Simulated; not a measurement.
# AlCo₃C: what the fields show

The calculation's input:

```
crystal:
  lattice:
    - [3.722911, 0.0, 0.0]
    - [0.0, 3.722911, 0.0]
    - [0.0, 0.0, 3.722911]
  atoms:
    - { symbol: Co, position: [0.499082, 0.504033, 0.00993], spin: 2.0 }
    - { symbol: Co, position: [0.498044, -0.003341, 0.490608], spin: 2.0 }
    - { symbol: Co, position: [-0.002266, 0.504186, 0.503157], spin: 2.0 }
    - { symbol: Al, position: [0.000167, 0.002314, -0.006114] }
    - { symbol: C, position: [0.504048, 0.512658, 0.51177] }
hamiltonian:
  xc: pbe
  pseudopotentials: { kind: paw }
magnetization:
  spin_polarized: true
kpoints:
  mp_grid: { grid: [7, 7, 7] }
scf:
  occupations: { method: fermi_dirac, width: 0.05 }
output:
  forces: true
  stress: true
  eigenvalues: true
  write_density: true
  write_potential: true
  elf: true
  volumetric_format: npy
```

Command:

```sh
dft run input.yaml --threads 2 --pin off --max-ram 5120MiB --backend cpu --events-out ev --progress --plain --runs-dir out
```

Below, planes, directions and counts refer to the conventional cell (a = 3.72 Å, b = 3.72 Å, c = 3.72 Å, α = 90.00°, β = 90.00°, γ = 90.00°).

Space group P1; a structure from a database of computed crystals, not necessarily the ambient phase; changed on purpose from its base cell (atoms moved at random by about 0.05 A); not relaxed (largest force 1.1 eV/Å); the program warned that a starting moment wasn't kept; spin-polarised, but the moments vanished.

Method: Kohn-Sham DFT of a periodic cell, PBE, built-in PAW.

Core electrons are frozen (PAW), and the valence fields are smoothed inside the atomic spheres.

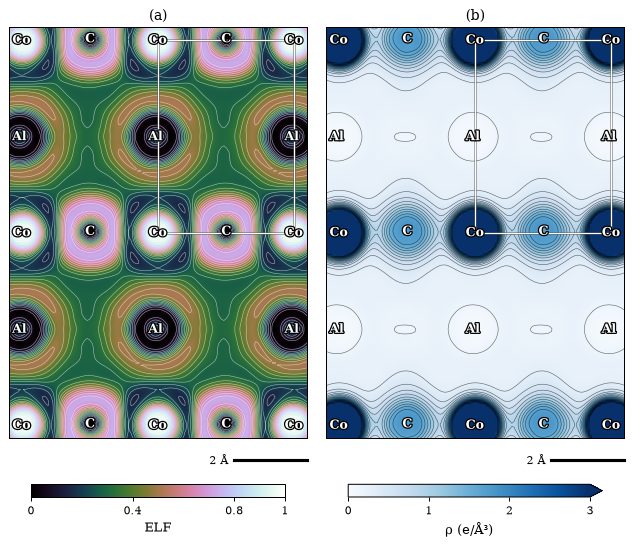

Figure 1. (a) electron localisation function; (b) valence electron density on the (11̄0) plane of the conventional cell.

Q: What do the fields say about this system?

A: The plane passes through Co, Al and C nuclei.

Co–C (1.85 Å): the density is about 0.91 e/Å³ at the midpoint; the ELF peaks at about 0.75 in the valence shell of C, 0.6 Å from its nucleus, and is about 0.30 at the midpoint.

Between the atoms the lowest density in this plane is 0.11 e/Å³.
The features right at Co lie inside the PAW spheres, where the map follows smoothed inner orbitals and isn't to be read closely.

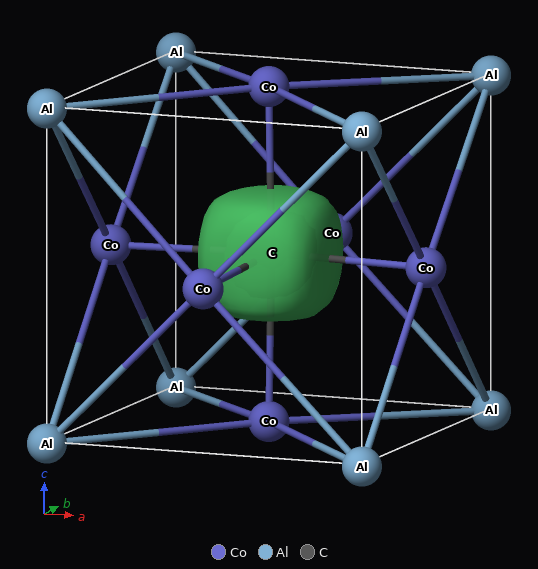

Figure 2. Isosurface of the electron localisation function at 0.65 (green), seen slightly off an axis. Core shells and regions of very low density are left out. Sticks mark near contacts.

Q: Where are the electrons localised?

A: The ELF exceeds this value in one region wrapped around C (its valence shell), counted in one cell of 5 atoms. Any copies at cell faces, edges or corners count once.


Co–C (1.80 Å): the ELF peaks at about 0.75 in the valence shell of C, 0.6 Å from its nucleus, and is about 0.35 at the midpoint. Al–Co (2.60 Å): the ELF is about 0.40 at the midpoint.

Q: Does the calculation give a band gap?

A: It is gapless in this calculation (a metal or semimetal).

Cost: the PBE single point behind this (5 atoms in its input) took 1.7 min of wall time on 2 threads of Intel Xeon at 2.7 GHz, with a peak memory of 0.78 GiB. The host was shared, so the time is rough. The program was a development build.
